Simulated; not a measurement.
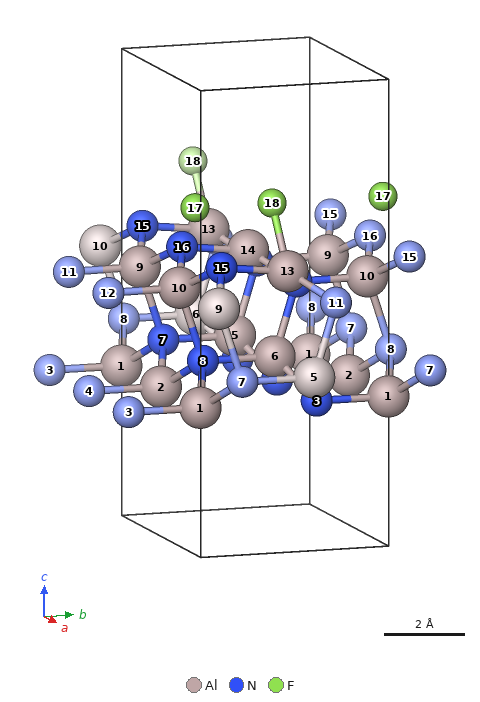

**Figure 1.** The structure (ball-and-stick view of the cell of the calculation, with the vacuum cut short, seen slightly off an axis; neighbours outside the cell are drawn fainter; atoms are numbered from 1 in the order of the input). An atom can appear more than once, as a periodic image.

Single-point calculation, with input and output: Al4N4F (part 1 of 2)

- system: Al4N4F (slab, 18 atoms in the cell)
- method: DFT PBE, scalar-relativistic, plane waves, PAW, PAW set soft_1, no spin polarisation

The structure derives from an entry of the Crystallography Open Database. Figures and captions count atoms from 1; the log counts them from 0 in places.

## Input file
```yaml
crystal:
  lattice:
    - [6.2595366891, 0.0, 0.0]
    - [0.0, 5.0173032416, 0.0]
    - [0.0, 0.0, 21.5620320374]
  atoms:
    - { symbol: Al, position: [0.0, 0.998271495, 0.1855112725] }
    - { symbol: Al, position: [0.5, 0.998271495, 0.1855112725] }
    - { symbol: "N", position: [0.0, 0.616728505, 0.1855112725] }
    - { symbol: "N", position: [0.5, 0.616728505, 0.1855112725] }
    - { symbol: Al, position: [0.25, 0.498271495, 0.2274129957] }
    - { symbol: Al, position: [0.75, 0.498271495, 0.2274129957] }
    - { symbol: "N", position: [0.25, 0.116728505, 0.2274129957] }
    - { symbol: "N", position: [0.75, 0.116728505, 0.2274129957] }
    - { symbol: Al, position: [0.25, 0.9915197268, 0.3162275395] }
    - { symbol: Al, position: [0.75, 0.9915197268, 0.3162275395] }
    - { symbol: "N", position: [0.25, 0.6143669407, 0.3150883378] }
    - { symbol: "N", position: [0.75, 0.6143669407, 0.3150883378] }
    - { symbol: Al, position: [0.0, 0.4624332482, 0.3419612719] }
    - { symbol: Al, position: [0.5, 0.4624332482, 0.3419612719] }
    - { symbol: "N", position: [0.0, 0.1112303993, 0.3507105464] }
    - { symbol: "N", position: [0.5, 0.1112303993, 0.3507105464] }
    - { symbol: F, position: [0.875, 0.0219858879, 0.4174946045] }
    - { symbol: F, position: [0.875, 0.4319670871, 0.4174946045] }
basis:
  ecutwfc: 420
kpoints:
  mp_grid: { grid: [5, 6, 1] }
hamiltonian:
  xc: pbe
  pseudopotentials: { kind: paw, paw: { folder: soft_1 } }
scf:
  occupations: { method: gaussian, width: 0.05 }
output:
  forces: true
  eigenvalues: true
  write_density: true
  write_potential: true
  elf: true
  volumetric_format: npy
efield:
  axis: 3
  dipole_correction: true
  ramp_width: 0.04
```

Machine: 1 thread of Arm Neoverse V1, 24 GiB of memory available, shared host.

Launched with:
```bash
dft run input.yaml --threads 1 --pin off --max-ram 3072MiB --backend cpu --events-out ev --progress --plain --runs-dir out
```

## What the program printed
```
Engine: dft, aarch64-unknown-linux-gnu
Pseudopotentials: kind: paw
Pseudopotential: Al, paw, valence charge 3, recommended cutoff 420 eV (normal), [file]
Pseudopotential: N, paw, valence charge 5, recommended cutoff 420 eV (normal), [file]
Pseudopotential: F, paw, valence charge 7, recommended cutoff 420 eV (normal), [file]
Functional definition: PBE
  parameter kappa = 0.804
  parameter beta = 0.06672455060314922
  exchange = pbe_x(kappa = kappa, mu = beta*pi^2/3)
  correlation = pbe_c(beta = beta)
Crystal: 18 atoms, lattice volume = 677.177 Å³
Basis set: ecut = 420 eV, 13309 PW (Γ), exchange–correlation on 90×72×300 points (8 copies of the dense FFT grid, shifted against one another)
Bands: 57, of which v1, the nominal top of the filled ones, is band 39 counted from 1 (38 counted from 0)
Symmetry: 1 space group operations
Space group: P1 (ITA 1), of the structure as read, at distance tolerance 8.8e-5 Å
k-points: 16 of 30 (time reversal used)
Non-local potential: Al, projectors of the file, l = 0: 2, l = 1: 2, l = 2: 1
Non-local potential: N, projectors of the file, l = 0: 2, l = 1: 2, l = 2: 1
Non-local potential: F, projectors of the file, l = 0: 2, l = 1: 2, l = 2: 1
PAW form: soft (Blöchl's): semilocal exchange-correlation on the pseudo side does not see the compensation charge
PAW one-centre angular grid: Al, 110 points (default); XC on 64 Gauss nodes
PAW one-centre angular grid: N, 110 points (default); XC on 64 Gauss nodes
PAW one-centre angular grid: F, 110 points (default); XC on 64 Gauss nodes
Initial density: superposition of atomic densities (neutral atoms: chi_scale 0, normalization atom)
Initial wavefunctions: pseudopotential atomic-orbital guess
Functional: x = pbe(κ = 0.804, μ = 0.2195149727645171), c = pbe(β = 0.06672455060314922)
SCF iter   1: F=—  HF=-9022.232016 eV  |F-HF|=—  |Δ(HF+E_count)|=         —  Δρ=9.68e-2  dr2=7.95e1  ethr=3.10e-3  p=0.000 e·Å  D=7.65e-7 V/Å  ΔV_dip=-0.00 eV  dr2_dipole=3.91e-1  V_vac-E_F(+/−)=9.76/9.76 eV  ⟨swp⟩=8.2  Hψ=4679  notcnv=0  defer=137
efield: sawtooth ramp at fractional position 0.7815 (placed from the atoms, in the widest stretch of the axis that holds none; the zero of the levels goes with the place), width 0.0400; the density the first Hamiltonian is built on has a dipole p = 0.000 e·Å; the dipole correction subtracts the counter field D = 7.65e-7 V/Å, which shifts the + side's vacuum level by -0.00 eV against the − side's; the planar-averaged density in the ramp window peaks in size at 1.9e-6 e/Å³
preconditioner: auto → Resta (q_TF=auto, 1.903 Å⁻¹)  ε∞=1.9  [insulator: Δε(μ)=2.327 eV  Ē_g=13.195 eV  σ=0.050 eV  W_gap=1.00  n_scr=80 (ndim 8)  ℏωp=12.3 eV  f_vac=0.619  D(μ)=0.00/eV (n_scr^D=0)  ε∞_Penn≈1.9  vacuum switching on, ρ_ref=1.3e-2 e/Å³]
SCF iter   2: F=—  HF=-9001.035712 eV  |F-HF|=—  |Δ(HF+E_count)|=    2.12e1  Δρ=5.05e-2  dr2=1.11e1  ethr=3.10e-3  p=-0.544 e·Å  D=-1.45e-1 V/Å  ΔV_dip=3.13 eV  dr2_dipole=4.78e-2  V_vac-E_F(+/−)=7.44/4.31 eV  ⟨swp⟩=5.3  Hψ=2603  notcnv=0  defer=171
preconditioner: auto → LDOS  [insulator: Δε(μ)=0.123 eV  Ē_g=10.897 eV  σ=0.050 eV  W_gap=0.91  n_scr=80 (ndim 8)  ℏωp=12.3 eV  f_vac=0.633  D(μ)=0.77/eV (n_scr^D=2)  ε∞_Penn≈2.3  β→1.0]
SCF iter   3: F=—  HF=-8998.481754 eV  |F-HF|=—  |Δ(HF+E_count)|=    2.55e0  Δρ=1.15e-2  dr2=9.63e-1  ethr=3.10e-3  p=-0.392 e·Å  D=-1.05e-1 V/Å  ΔV_dip=2.26 eV  dr2_dipole=4.36e-2  V_vac-E_F(+/−)=7.37/5.11 eV  ⟨swp⟩=4.2  Hψ=1907  notcnv=0  defer=159
SCF iter   4: F=—  HF=-8998.598801 eV  |F-HF|=—  |Δ(HF+E_count)|=   1.17e-1  Δρ=1.05e-2  dr2=1.24e0  ethr=1.23e-3  p=-0.690 e·Å  D=-1.84e-1 V/Å  ΔV_dip=3.98 eV  dr2_dipole=1.61e-1  V_vac-E_F(+/−)=7.56/3.59 eV  ⟨swp⟩=6.6  Hψ=2124  notcnv=0  defer=167
SCF iter   5: F=—  HF=-8998.359292 eV  |F-HF|=—  |Δ(HF+E_count)|=   2.40e-1  Δρ=1.56e-3  dr2=1.15e-2  ethr=1.23e-3  p=-0.516 e·Å  D=-1.38e-1 V/Å  ΔV_dip=2.98 eV  dr2_dipole=7.73e-4  V_vac-E_F(+/−)=7.38/4.40 eV  ⟨swp⟩=6.0  Hψ=1724  notcnv=0  defer=168
SCF iter   6: F=—  HF=-8998.372422 eV  |F-HF|=—  |Δ(HF+E_count)|=   1.31e-2  Δρ=5.95e-4  dr2=1.98e-3  ethr=1.48e-5  p=-0.509 e·Å  D=-1.36e-1 V/Å  ΔV_dip=2.93 eV  dr2_dipole=3.38e-5  V_vac-E_F(+/−)=7.36/4.43 eV  ⟨swp⟩=4.1  Hψ=1845  notcnv=0  defer=172
SCF iter   7: F=—  HF=-8998.374989 eV  |F-HF|=—  |Δ(HF+E_count)|=   2.57e-3  Δρ=2.50e-4  dr2=5.21e-4  ethr=2.54e-6  p=-0.510 e·Å  D=-1.36e-1 V/Å  ΔV_dip=2.94 eV  dr2_dipole=4.23e-5  V_vac-E_F(+/−)=7.36/4.43 eV  ⟨swp⟩=3.4  Hψ=1482  notcnv=0  defer=171
SCF iter   8: F=—  HF=-8998.375153 eV  |F-HF|=—  |Δ(HF+E_count)|=   1.64e-4  Δρ=1.04e-4  dr2=8.81e-5  ethr=6.68e-7  p=-0.507 e·Å  D=-1.36e-1 V/Å  ΔV_dip=2.92 eV  dr2_dipole=3.05e-6  V_vac-E_F(+/−)=7.36/4.44 eV  ⟨swp⟩=2.5  Hψ=1342  notcnv=0  defer=171
SCF iter   9: F=—  HF=-8998.375340 eV  |F-HF|=—  |Δ(HF+E_count)|=   1.87e-4  Δρ=4.20e-5  dr2=1.79e-5  ethr=1.13e-7  p=-0.507 e·Å  D=-1.36e-1 V/Å  ΔV_dip=2.92 eV  dr2_dipole=3.48e-6  V_vac-E_F(+/−)=7.36/4.44 eV  ⟨swp⟩=2.2  Hψ=1522  notcnv=0  defer=173
SCF iter  10: F=—  HF=-8998.375365 eV  |F-HF|=—  |Δ(HF+E_count)|=   2.54e-5  Δρ=2.12e-5  dr2=3.92e-6  ethr=2.29e-8  p=-0.507 e·Å  D=-1.35e-1 V/Å  ΔV_dip=2.92 eV  dr2_dipole=5.54e-7  V_vac-E_F(+/−)=7.36/4.44 eV  ⟨swp⟩=2.0  Hψ=1163  notcnv=0  defer=173
SCF iter  11: F=—  HF=-8998.375380 eV  |F-HF|=—  |Δ(HF+E_count)|=   1.50e-5  Δρ=8.91e-6  dr2=6.07e-7  ethr=5.03e-9  p=-0.506 e·Å  D=-1.35e-1 V/Å  ΔV_dip=2.92 eV  dr2_dipole=3.91e-8  V_vac-E_F(+/−)=7.36/4.44 eV  ⟨swp⟩=2.0  Hψ=1210  notcnv=0  defer=173
SCF iter  12: F=-8998.375386 eV  HF=-8998.375385 eV  |F-HF|=1.08e-6  |Δ(HF+E_count)|=   5.16e-6  Δρ=3.16e-6  dr2=7.24e-8  ethr=1.28e-10  p=-0.506 e·Å  D=-1.35e-1 V/Å  ΔV_dip=2.92 eV  dr2_dipole=5.70e-9  V_vac-E_F(+/−)=7.36/4.44 eV  ⟨swp⟩=36.1  Hψ=11625  notcnv=0
SCF 1 converged in 12 iterations: F = -8998.375386 eV  dr2 = 7.24e-8
  greatest PAW one-centre occupation: 0.940 electrons in one spin orbital (limit 2), on the F atom at site 16 (counted from 0), in its partial waves of l = 0
```

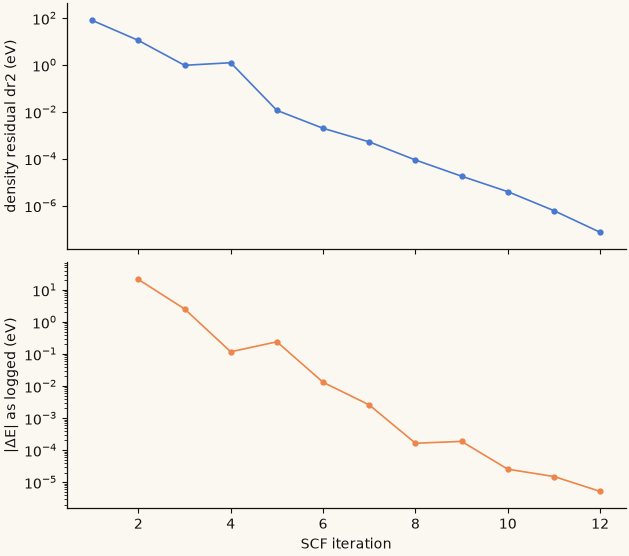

**Figure 2.** Convergence of the self-consistent field: density residual dr2 and size of the energy change against the SCF iteration. The residual falls almost steadily, with no more than small rises.

```
WARN: The output density's exchange-correlation potential varies sharply where the density is thin. Do not read a vacuum level from v_tot or v_xc, or from such a field of the output density. On a cell that repeats whose density bears no net charge and no dipole along the vacuum's axis use v_es (v_loc + v_h of the components); under efield.dipole_correction with no amplitude use v_es + v_field, which holds any external_charges[].barrier, or the levels of the report's work_function block, which leave it out; under a non-zero efield.amplitude the vacuum is tilted and has no level; on a cell that repeats and bears such a dipole with no correction it is tilted too, and efield.dipole_correction with no amplitude gives each side of its ramp a level where efield: is served; in a cell that repeats whose density bears a net charge (total_charge, or a fill off its count) it is curved and has none; of a slab under crystal.periodic whose density bears no net charge use v_es, which has a level on each side, short of where the two are joined; of another it falls or rises all the way out and has none; of a slab beside external_charges read slab_vacuum_level instead, which it has where they leave it neutral. The grid or the basis barely resolves most such structure, and the values can differ between equally converged runs; as a rule a tighter scf.convergence.dr2_threshold does not remove it. Where the density itself ripples (under the LDA too) a higher basis.ecutwfc lessens it. The files hold the spikes' plane waves up to the density's cutoff. Files: v_tot_of_output_density and the like, and their columns of v_z.tsv (output.write_potential); v_xc_of_output_density and the like, and their columns of v_comp_z.tsv (output.write_potential_components). Measured: with its Gaussian average of σ = 0.25 Å subtracted twice, the exchange-correlation potential is over 0.1 eV at 7 of the grid points where the equally averaged density (valence and model cores) is under 1e-3 e/Å³, and 0.155 eV at the most among them, at an averaged density of 9.9e-4 e/Å³. The input density's (outcome.potential() and, of a run that writes arrays, v_tot and v_xc) is over 0.1 eV, so measured, at 7879 points of its own thin density, 0.232 eV at the most. See output.write_potential in the manual, Limitations
SCF converged after 12 iterations
Free energy (F): -8998.375386 eV
Harris-Foulkes:  -8998.375385 eV  (|F-HF|=1.08e-6)
Internal energy: -8998.375386 eV  (E = F + TS)
E sigma→0 (E₀):  -8998.375386 eV
Fermi energy:    -2.230203 eV
Dipole field:    D = -0.135235 V/Å  (p = -0.506092 e·Å, saw-weighted, corrected)
Work function:   Φ+ = 7.3587 eV   Φ− = 4.4427 eV
Levels:          The Fermi level and band energies are counted from a zero that moves with the ramp; work functions are not
```

The PBE single point behind this (18 atoms in its input) took 2.2 min on one thread of Arm Neoverse V1. The machine was shared with other jobs. The program was a development build.
